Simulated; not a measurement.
```yaml
crystal:
  lattice:
    - [2.92177, 0.00000, 0.00000]
    - [-1.46089, 3.80899, 0.00000]
    - [0.00000, 0.00000, 26.03273]
  atoms:
    - { symbol: C, position: [0.10895, 0.21801, 0.30781] }
    - { symbol: W, position: [0.72517, 0.45037, 0.34817] }
    - { symbol: C, position: [0.01004, 0.02025, 0.35749] }
    - { symbol: W, position: [0.46125, 0.92254, 0.41955] }
    - { symbol: C, position: [0.74594, 0.49202, 0.43237] }
    - { symbol: W, position: [0.18151, 0.36313, 0.49260] }
    - { symbol: C, position: [0.46851, 0.93731, 0.50458] }
    - { symbol: W, position: [0.90356, 0.80726, 0.56504] }
    - { symbol: C, position: [0.18877, 0.37771, 0.57736] }
    - { symbol: W, position: [0.62371, 0.24752, 0.63757] }
    - { symbol: C, position: [0.90983, 0.81912, 0.65108] }
    - { symbol: W, position: [0.33680, 0.67288, 0.70637] }
```

The SCF solution may not be the lowest one.

Computed with DFT PBE, scalar-relativistic, plane waves, PAW.

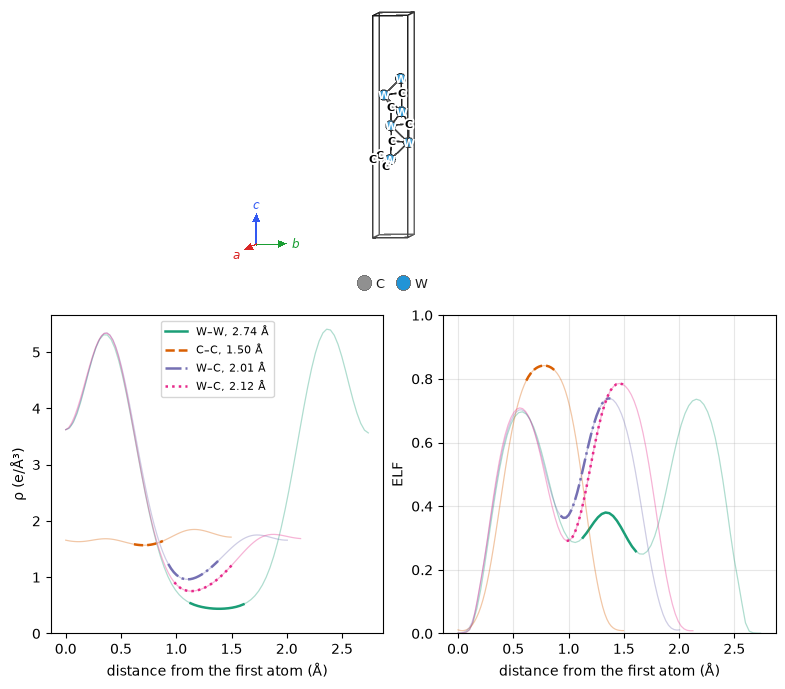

WC (slab). Valence pseudo-density and electron localisation function along straight lines between neighbouring atoms. Thin, pale parts lie inside the atomic spheres. The structure is drawn too.

Core electrons are frozen (PAW), and the valence fields are smoothed inside the atomic spheres.

**What can be read from the curves?**

W–W (2.74 Å): ρ at the midpoint is about 0.44 e/Å³; the ELF is about 0.40 at the midpoint.
C–C (1.50 Å): the density is about 1.6 e/Å³ at the midpoint; the ELF peaks at about 0.85 between the atoms.
W–C (2.01 Å): ρ at the midpoint is about 1 e/Å³; the ELF peaks at about 0.75 in the valence shell of C, 0.6 Å from its nucleus, and is about 0.35 at the midpoint.
W–C (2.12 Å): the density is about 0.78 e/Å³ at the midpoint; the ELF peaks at about 0.80 in the valence shell of C, 0.7 Å from its nucleus, and is about 0.30 at the midpoint.

Timing: a run of the PBE relaxation behind this (12 atoms in its input) took 35 min of wall time on one thread of Intel Xeon Platinum 8488C (Sapphire Rapids), with a peak memory of 1.1 GiB. Command: `dft run input.yaml --threads 1 --pin off --max-ram 2560MiB --backend cpu --events-out ev --progress --plain --runs-dir out`. The host was shared, and the program was a development build.
